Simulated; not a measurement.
**Single-point calculation of Sn$_{16}$O$_{17}$ (charge −1) (part 1 of 2)**

System: Sn$_{16}$O$_{17}$ (defect cell, 33 atoms in the cell, total charge −1).
Method: DFT, PBE, plane waves, PAW, spin-polarised.

The structure derives from a Materials Project entry. Figures and captions count atoms from 1; the log counts them from 0 in places.

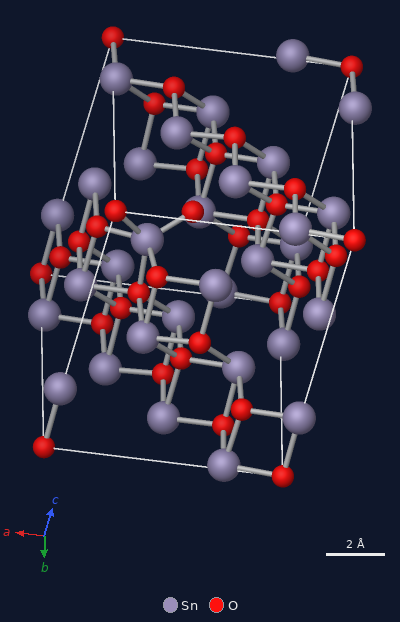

Fig. 1: The structure as given in the input (ball-and-stick view of the cell of the calculation, seen at an oblique angle). Near neighbours in the crystal (not all of them lie inside the picture): Sn has 4 O at 2.22 to 2.36 Å; Sn has 5 O at 1.95 to 2.11 Å; O has 4 Sn at 2.11 to 2.36 Å; O has 1 Sn at 1.95 Å.

**Input**
```yaml
crystal:
  lattice:
    - [-7.7365256589, 0.0, -5.0662403107]
    - [7.7365256589, 0.0, -5.0662403107]
    - [0.0, -7.7365256589, 5.0662403107]
  atoms:
    - { symbol: Sn, position: [0.2557065299, 0.7557065299, 0.25] }
    - { symbol: Sn, position: [0.5045239146, 0.0049066094, 0.75] }
    - { symbol: Sn, position: [0.5045239146, 0.5045239146, 0.2496173052] }
    - { symbol: Sn, position: [0.0049066094, 0.0049066094, 0.2503826948] }
    - { symbol: Sn, position: [0.254113905, 0.254113905, 0.75], spin: 0.091 }
    - { symbol: Sn, position: [0.788247545, 0.788247545, 0.75], spin: 0.091 }
    - { symbol: Sn, position: [0.7557065299, 0.2557065299, 0.25] }
    - { symbol: Sn, position: [0.0049066094, 0.5045239146, 0.75] }
    - { symbol: Sn, position: [0.7326308017, 0.4915319085, -0.0089011068], spin: 0.091 }
    - { symbol: Sn, position: [0.9891299695, 0.7304448385, 0.491314869] }
    - { symbol: Sn, position: [0.9891299695, 0.2478151004, 0.008685131] }
    - { symbol: Sn, position: [0.4915319085, 0.7326308017, -0.0089011068], spin: 0.091 }
    - { symbol: Sn, position: [0.7304448385, 0.9891299695, 0.491314869] }
    - { symbol: Sn, position: [0.2504330153, 0.4915319085, 0.5089011068], spin: 0.091 }
    - { symbol: Sn, position: [0.2478151004, 0.9891299695, 0.008685131] }
    - { symbol: Sn, position: [0.4915319085, 0.2504330153, 0.5089011068], spin: 0.091 }
    - { symbol: O, position: [0.7451405949, 0.4962202698, 0.2508154615] }
    - { symbol: O, position: [-0.0021212213, 0.74883599, 0.75] }
    - { symbol: O, position: [-0.0045951917, 0.2443251334, 0.2491845385] }
    - { symbol: O, position: [0.4962202698, 0.7451405949, 0.2508154615] }
    - { symbol: O, position: [0.74883599, -0.0021212213, 0.75] }
    - { symbol: O, position: [0.2430069298, 0.4942024805, 0.75], spin: 0.091 }
    - { symbol: O, position: [0.2443251334, -0.0045951917, 0.2491845385] }
    - { symbol: O, position: [0.4942024805, 0.2430069298, 0.75], spin: 0.091 }
    - { symbol: O, position: [0.74883599, 0.74883599, 0.5009572114] }
    - { symbol: O, position: [0.9978787787, 0.9978787787, 0.9990427886] }
    - { symbol: O, position: [-0.0045951917, 0.4962202698, 0.501079675] }
    - { symbol: O, position: [0.4962202698, -0.0045951917, 0.501079675] }
    - { symbol: O, position: [0.7451405949, 0.2443251334, 0.998920325] }
    - { symbol: O, position: [0.2443251334, 0.7451405949, 0.998920325] }
    - { symbol: O, position: [0.2430069298, 0.2430069298, 0.4988044493], spin: 0.091 }
    - { symbol: O, position: [0.4942024805, 0.4942024805, 1.0011955507], spin: 0.091 }
    - { symbol: O, position: [0.5955202931, 0.5955202931, 0.75], spin: 0.091 }
  host:
    lattice:
      - [3.8682628294, 0.0, 0.0]
      - [0.0, 3.8682628294, 0.0]
      - [0.0, 0.0, 5.0662403107]
    atoms:
      - { symbol: Sn, position: [0.0, 0.5, 0.2287756745] }
      - { symbol: Sn, position: [0.5, 0.0, 0.7712243255] }
      - { symbol: O, position: [0.5, 0.5, 0.0] }
      - { symbol: O, position: [0.0, 0.0, 0.0] }
total_charge: -1
basis:
  ecutwfc: "450 eV"
  xc_grid: 2
kpoints:
  mp_grid: { grid: [4, 4, 4], shift: [0.0, 0.0, 0.0] }
hamiltonian:
  xc: pbe
scf:
  occupations: { method: gaussian, width: 0.02 }
output:
  forces: true
  eigenvalues: true
magnetization:
  spin_polarized: true
```

Machine: 4 threads of Intel Xeon @ 2.50GHz (Skylake/Cascade Lake), 189 GiB of memory available, shared host.

Launched with:
```bash
dft run input.yaml --threads 4 --pin off --max-ram 10240MiB --backend cpu --events-out ev --progress --plain --runs-dir out
```

**What the program printed**
```
Engine: dft, x86_64-unknown-linux-gnu
Pseudopotentials: kind: paw
Pseudopotential: Sn, paw, valence charge 14, recommended cutoff 420 eV (normal), Sn.paw
Pseudopotential: O, paw, valence charge 6, recommended cutoff 420 eV (normal), O.paw
Functional definition: PBE
  parameter kappa = 0.804
  parameter beta = 0.06672455060314922
  exchange = pbe_x(kappa = kappa, mu = beta*pi^2/3)
  correlation = pbe_c(beta = beta)
Crystal: 33 atoms, lattice volume = 606.468 Å³
Basis set: ecut = 450 eV, 13041 PW (Γ), exchange–correlation on 128×128×128 points (8 copies of the dense FFT grid, shifted against one another)
Bands: 198, of which v1, the nominal top of the filled ones, is band 164 counted from 1 (163 counted from 0)
Symmetry: 8 space group operations
Space group: I4mm (ITA 107), of the structure as read, at distance tolerance 8.5e-5 Å
Magnetic group: BNS 107.227 (UNI 887), of the structure as read, at distance tolerance 8.5e-5 Å
k-points: 13 of 64 (time reversal used)
Non-local potential: Sn, projectors of the file, l = 0: 2, l = 1: 2, l = 2: 2, l = 3: 2
Non-local potential: O, projectors of the file, l = 0: 2, l = 1: 2, l = 2: 1
PAW form: soft (Blöchl's): semilocal exchange-correlation on the pseudo side does not see the compensation charge
PAW one-centre angular grid: Sn, 590 points (default); XC on 64 Gauss nodes
PAW one-centre angular grid: O, 110 points (default); XC on 64 Gauss nodes
Initial density: superposition of atomic densities (chi_scale 0.1, normalization cell, long waves kept (reshape's long-wave potential 0.33 eV rms))
Starting moments: Σ|m| = 1.001 μB on 11 of 33 sites
Initial wavefunctions: pseudopotential atomic-orbital guess
Functional: x = pbe(κ = 0.804, μ = 0.2195149727645171), c = pbe(β = 0.06672455060314922)
SCF iter   1: F=—  HF=-106028.531366 eV  |F-HF|=—  |Δ(HF+E_count)|=         —  Δρ=2.41e-2 (↑2.40e-2 ↓2.41e-2)  dr2=1.99e1  dr2_m=5.71e-2  M=0.027 μB ∫|m|=0.147 μB  β_m=0.30  ethr=3.10e-3  ⟨swp⟩=5.9  Hψ=21327  notcnv=0  defer=89
preconditioner: auto → Kerker (q_TF=auto, 2.461 Å⁻¹)  [metal: Δε(μ)=0.016 eV  Ē_g=18.076 eV  σ=0.020 eV  W_gap=0.43  n_scr=158 (ndim 8)  ℏωp=27.3 eV  f_vac=0.000  D(μ)=3.00/eV (n_scr^D=12)]
spin=Collinear: Kerker preconditioning applied to the charge; magnetization (m = ρ↑ − ρ↓) channel mixes plain (no charge-response kernel on spin).
SCF iter   2: F=—  HF=-106026.511581 eV  |F-HF|=—  |Δ(HF+E_count)|=    2.02e0  Δρ=1.68e-2 (↑1.65e-2 ↓1.68e-2)  dr2=1.14e1  dr2_m=3.03e-2  M=0.020 μB ∫|m|=0.114 μB  β_m=0.30  ethr=3.10e-3  ⟨swp⟩=2.0  Hψ=6098  notcnv=0  defer=722
SCF iter   3: F=—  HF=-106024.279302 eV  |F-HF|=—  |Δ(HF+E_count)|=    2.23e0  Δρ=7.01e-3 (↑6.32e-3 ↓7.01e-3)  dr2=2.03e0  dr2_m=1.63e-2  M=0.000 μB ∫|m|=0.092 μB  β_m=0.30  ethr=3.10e-3  ⟨swp⟩=3.6  Hψ=10719  notcnv=0  defer=722
SCF iter   4: F=—  HF=-106023.848940 eV  |F-HF|=—  |Δ(HF+E_count)|=   4.30e-1  Δρ=4.08e-3 (↑4.08e-3 ↓3.72e-3)  dr2=5.90e-1  dr2_m=8.68e-3  M=0.001 μB ∫|m|=0.073 μB  β_m=0.30  ethr=6.20e-4  ⟨swp⟩=3.5  Hψ=9583  notcnv=0  defer=714
SCF iter   5: F=—  HF=-106023.806186 eV  |F-HF|=—  |Δ(HF+E_count)|=   4.28e-2  Δρ=2.81e-3 (↑2.81e-3 ↓2.47e-3)  dr2=2.48e-1  dr2_m=4.68e-3  M=0.006 μB ∫|m|=0.056 μB  β_m=0.30  ethr=1.80e-4  ⟨swp⟩=2.4  Hψ=5507  notcnv=0  defer=714
SCF iter   6: F=—  HF=-106023.803385 eV  |F-HF|=—  |Δ(HF+E_count)|=   2.80e-3  Δρ=1.41e-3 (↑1.39e-3 ↓1.41e-3)  dr2=3.12e-2  dr2_m=2.52e-3  M=0.019 μB ∫|m|=0.046 μB  β_m=0.30  ethr=7.58e-5  ⟨swp⟩=3.7  Hψ=8242  notcnv=0  defer=710
SCF iter   7: F=—  HF=-106023.804067 eV  |F-HF|=—  |Δ(HF+E_count)|=   6.82e-4  Δρ=7.51e-4 (↑6.77e-4 ↓7.51e-4)  dr2=9.76e-3  dr2_m=1.40e-3  M=0.016 μB ∫|m|=0.037 μB  β_m=0.30  ethr=9.56e-6  ⟨swp⟩=2.0  Hψ=8741  notcnv=0  defer=713
SCF iter   8: F=—  HF=-106023.809556 eV  |F-HF|=—  |Δ(HF+E_count)|=   5.49e-3  Δρ=4.98e-4 (↑4.98e-4 ↓4.96e-4)  dr2=3.21e-3  dr2_m=7.93e-4  M=0.014 μB ∫|m|=0.031 μB  β_m=0.30  ethr=2.98e-6  ⟨swp⟩=2.1  Hψ=8706  notcnv=0  defer=713
Mixer restart at iter 8: flushing history
spin-set hold released at iteration 8 (site moments contracting): the magnetisation degrees of freedom join the quasi-Newton model from the next iteration; the mixer history was flushed
SCF iter   9: F=—  HF=-106023.808862 eV  |F-HF|=—  |Δ(HF+E_count)|=   6.94e-4  Δρ=3.87e-4 (↑3.81e-4 ↓3.87e-4)  dr2=2.41e-3  dr2_m=4.51e-4  M=0.012 μB ∫|m|=0.025 μB  β_m=0.61  ethr=9.82e-7  ⟨swp⟩=1.6  Hψ=6799  notcnv=0  defer=713
preconditioner: auto → Resta (q_TF=auto, 2.461 Å⁻¹)  ε∞=3.3  [insulator: Δε(μ)=0.078 eV  Ē_g=17.886 eV  σ=0.020 eV  W_gap=0.57  n_scr=158 (ndim 8)  ℏωp=27.3 eV  f_vac=0.028  D(μ)=11.65/eV (n_scr^D=70)  ε∞_Penn≈3.3]
spin=Collinear: Resta preconditioning applied to the charge; magnetization (m = ρ↑ − ρ↓) channel mixes plain (no charge-response kernel on spin).
SCF iter  10: F=—  HF=-106023.808798 eV  |F-HF|=—  |Δ(HF+E_count)|=   6.48e-5  Δρ=1.22e-4 (↑9.66e-5 ↓1.22e-4)  dr2=2.58e-4  dr2_m=2.30e-5  M=0.006 μB ∫|m|=0.010 μB  β_m=0.72  ethr=7.38e-7  ⟨swp⟩=2.3  Hψ=8645  notcnv=0  defer=713
SCF iter  11: F=—  HF=-106023.808914 eV  |F-HF|=—  |Δ(HF+E_count)|=   1.17e-4  Δρ=9.30e-5 (↑9.30e-5 ↓7.27e-5)  dr2=2.00e-4  dr2_m=2.48e-6  M=0.004 μB ∫|m|=0.005 μB  β_m=0.66  ethr=7.89e-8  ⟨swp⟩=2.0  Hψ=7566  notcnv=0  defer=713
SCF iter  12: F=—  HF=-106023.808909 eV  |F-HF|=—  |Δ(HF+E_count)|=   5.33e-6  Δρ=3.81e-5 (↑2.80e-5 ↓3.81e-5)  dr2=2.73e-5  dr2_m=5.24e-7  M=0.003 μB ∫|m|=0.004 μB  β_m=0.68  ethr=6.11e-8  ⟨swp⟩=2.0  Hψ=6197  notcnv=0  defer=713
SCF iter  13: F=—  HF=-106023.809239 eV  |F-HF|=—  |Δ(HF+E_count)|=   3.30e-4  Δρ=1.62e-5 (↑1.62e-5 ↓1.59e-5)  dr2=5.42e-6  dr2_m=5.68e-8  M=0.002 μB ∫|m|=0.002 μB  β_m=0.60  ethr=8.35e-9  ⟨swp⟩=2.0  Hψ=6854  notcnv=0  defer=713
SCF iter  14: F=—  HF=-106023.809239 eV  |F-HF|=—  |Δ(HF+E_count)|=   4.79e-7  Δρ=4.90e-6 (↑4.90e-6 ↓4.23e-6)  dr2=5.58e-7  dr2_m=2.95e-8  M=0.001 μB ∫|m|=0.002 μB  β_m=0.66  ethr=1.66e-9  ⟨swp⟩=2.0  Hψ=6349  notcnv=0  defer=713
SCF iter  15: F=—  HF=-106023.809240 eV  |F-HF|=—  |Δ(HF+E_count)|=   4.89e-7  Δρ=2.86e-6 (↑2.27e-6 ↓2.86e-6)  dr2=1.33e-7  dr2_m=1.13e-8  M=0.001 μB ∫|m|=0.001 μB  β_m=0.67  ethr=1.71e-10  ⟨swp⟩=2.0  Hψ=6229  notcnv=0  defer=713
SCF iter  16: F=—  HF=-106023.809240 eV  |F-HF|=—  |Δ(HF+E_count)|=   1.05e-7  Δρ=1.65e-6 (↑1.65e-6 ↓1.41e-6)  dr2=4.07e-8  dr2_m=4.89e-9  M=0.001 μB ∫|m|=0.001 μB  β_m=0.63  ethr=3.06e-11  ⟨swp⟩=12.2  Hψ=25972  notcnv=0
SCF iter  17: F=—  HF=-106023.809240 eV  |F-HF|=—  |Δ(HF+E_count)|=   1.76e-8  Δρ=7.13e-7 (↑7.13e-7 ↓6.55e-7)  dr2=1.80e-9  dr2_m=2.28e-9  M=0.000 μB ∫|m|=0.001 μB  β_m=0.81  ethr=1.24e-11  ⟨swp⟩=3.0  Hψ=11251  notcnv=0
SCF iter  18: F=—  HF=-106023.809240 eV  |F-HF|=—  |Δ(HF+E_count)|=   7.97e-9  Δρ=4.43e-7 (↑3.39e-7 ↓4.43e-7)  dr2=9.30e-10  dr2_m=7.05e-10  M=0.000 μB ∫|m|=0.000 μB  β_m=0.91  ethr=1.00e-12  ⟨swp⟩=2.8  Hψ=10242  notcnv=0
SCF iter  19: F=-106023.809240 eV  HF=-106023.809240 eV  |F-HF|=1.28e-9  |Δ(HF+E_count)|=   2.15e-9  Δρ=2.98e-7 (↑2.98e-7 ↓2.95e-7)  dr2=1.58e-9  dr2_m=1.18e-10  M=0.000 μB ∫|m|=0.000 μB  ethr=1.00e-12  ⟨swp⟩=2.5  Hψ=9642  notcnv=0
SCF 1 converged in 19 iterations: F = -106023.809240 eV  dr2 = 1.58e-9
  greatest PAW one-centre occupation: 0.995 electrons in one spin orbital (limit 2), on the Sn atom at site 5 (counted from 0), in its partial waves of l = 2
```

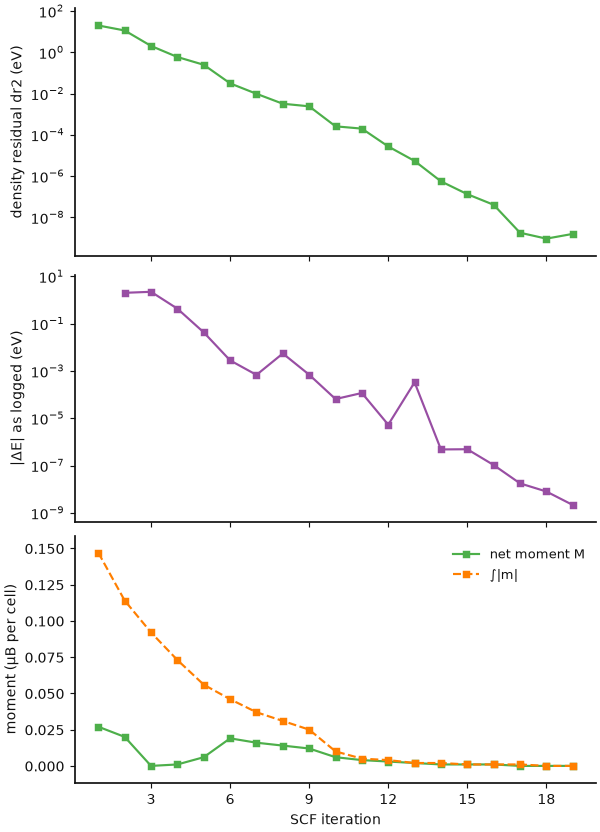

Fig. 2: Convergence of the self-consistent field: density residual dr2, size of the energy change and magnetic moment against the SCF iteration. The residual falls almost steadily, with no more than small rises. The net moment stays at 0.0 μB per cell, and ∫|m| falls to zero.

```
WARN: the starting moments were not kept: the SCF closed with an absolute magnetisation of 1.1e-4 μB, where they sum to 1.001 μB in size (11 sites). That is at most 0.1 of that sum. Measured as dr2_m measures the in/out step, that magnetisation stands 4.0e-10 eV from none, at or under the dr2_threshold of 1.0e-7 eV: it is no larger than a step whose dr2_m would equal this threshold. The system may hold no moment; this SCF shows only that its start led to no more than that. To try another start: raise the starting moments (crystal.atoms[].spin, magnetization.per_species, magnetization.initial_magnetization, or on a non-collinear deck that types none of these the spinor_matrix: blocks that start its atoms; where the total moment is fixed, keep their sum and leave initial_magnetization as it is; typed ones take the place of any that the run laid by itself, positive ones on a crystal's lanthanoids without a Hubbard term where scf.initial_density.shell_occupations: [] is typed) or, if the notice of its spin-set hold's release reads "site moments contracting" or "site moments show no strong build", lengthen the hold (scf.mixing.spin_hold: { on: { confirm: 4 } }). Each may lead to a state that holds a moment. A second SCF, from the converged charge density, with the starting moments and any scf.initial_density.shell_occupations laid on it anew, would have followed, and was not run: the deck does not ask for one (magnetization.retry_lost_moments is false, the default). To let it run, set magnetization.retry_lost_moments: true and run the deck again, where that key's refused combinations let it; where memory then withholds it, that run's warning says so.
SCF converged after 19 iterations
Magnetization: 0.0001 μB (163.5001 up, 163.4999 down)
Absolute magnetization: 0.0001 μB (∫|ρ↑−ρ↓|, with the PAW one-centre terms)
Spin contamination: 0.0000 ħ² per cell (⟨S²⟩ above its minimum at these occupations)
Per-site moments (μB) at R_I (Å): [(2.3216337907523496e-7, 0.9334569330421127), (5.707442065210421e-7, 0.9247231741907788), (5.707442065548425e-7, 0.924723174190778), (5.707442065491252e-7, 0.9247231741907788), (2.3512308980688429e-7, 0.933609247788518), (2.1468191808968157e-6, 0.8055321223506263), (2.3216337908271482e-7, 0.9334569330421127), (5.707442064719222e-7, 0.9247231741907788), (3.11042470129091e-7, 0.9257605647118488), (4.373338145624467e-7, 0.9147865012498513), (4.3733381453673167e-7, 0.9147865012498512), (3.11042470042397e-7, 0.9257605647118488), (4.373338147188135e-7, 0.9147865012498513), (3.1104247019616687e-7, 0.9257605647118489), (4.373338146852956e-7, 0.9147865012498512), (3.1104247007027295e-7, 0.9257605647118489), (9.310550803413305e-7, 0.9147865012498513), (2.6727314887337738e-6, 0.8707523611363766), (9.310550803521278e-7, 0.9147865012498512), (9.310550803004809e-7, 0.9147865012498513), (2.6727314887276353e-6, 0.8707523611363766), (7.584189664182925e-8, 0.9247231741907788), (9.310550803978207e-7, 0.9147865012498512), (7.584189671663576e-8, 0.9247231741907788), (2.6727314887052283e-6, 0.8707523611363768), (2.6727314887498e-6, 0.870752361136377), (9.310550802551783e-7, 0.9147865012498513), (9.310550803946686e-7, 0.9147865012498513), (9.31055080327484e-7, 0.9147865012498512), (9.310550803870829e-7, 0.9147865012498512), (7.584189665322481e-8, 0.9247231741907788), (7.58418965658069e-8, 0.924723174190778), (7.00813021402366e-6, 0.8055321223506263)]
Free energy (F): -106023.809240 eV
Harris-Foulkes:  -106023.809240 eV  (|F-HF|=1.28e-9)
Internal energy: -106023.806886 eV  (E = F + TS)
E sigma→0 (E₀):  -106023.808063 eV
Entropy (-TS):   -0.002354 eV (-0.071 meV/atom)
Fermi energy:    10.035506 eV
--- Per-component energies (eV) ---
  E_band       = -1747.653773
  E_kinetic    = 5955.418582
  E_local      = -23039.614460  (includes V_loc(G=0)·N_el)
  E_nonlocal   = 306.191848
  E_hartree    = 12230.095889
  E_xc         = -7378.852538
  E_vxc        = -3140.382687  (∫ρ·V_xc dr)
  E_paw        = -68868.600075  (= ΣΔE_a)
  E_vpaw       = -6289.492969  (= ΣTr[D̂ρ^β])
  E_aug_tail   = 0.034160  (compensation charges beyond the density's cutoff)
  E_ewald      = -25228.480293
  E_smearing   = -0.002354  (= −TS)
  E_closure    = -0.000000  (closes the sum)
  E_deformation_potential = -14.403351  (in the stress; not in F)
  Σ components = -106023.809240   (vs F -106023.809240, Δ=0.00e0)
```

The run behind this (33 atoms in its input) needed 4.3 min (wall time) on 4 threads of Intel Xeon at 2.5 GHz (Skylake/Cascade Lake). The machine was shared, and the program was a development build.
